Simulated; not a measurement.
# Ti on the Al site in Al₂O₃: how the atoms around it move

Ti on the Al site in Al₂O₃, a crystal with space group R3̄c: neutral, in a supercell of 80 atoms whose total spin moment was set to 1 μB. The atoms were relaxed with PBEsol.

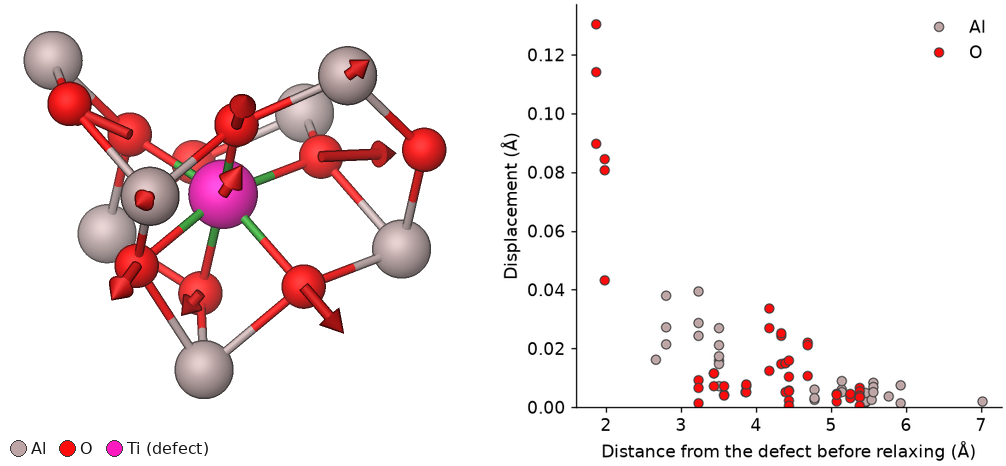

Left: the surroundings of the defect before relaxing, with arrows 11 times as long as the displacements. Right: how far each other atom moves.

The nearest neighbours of the Ti atom are six O. Their distance from it grows from 1.92 to 2.01 Å on average. The largest displacement of another atom is 0.13 Å; beyond 4.8 Å, half the shortest distance between a defect and its periodic image, no atom moves by more than 0.01 Å.

The run (relaxation of atoms, PBEsol, spin-polarised, TiAl31O48, 80 atoms, k-mesh 1×1×1, cutoff 420 eV) took 3.3 min on 4 threads of AMD EPYC 7R13 (Zen 3), shared host.
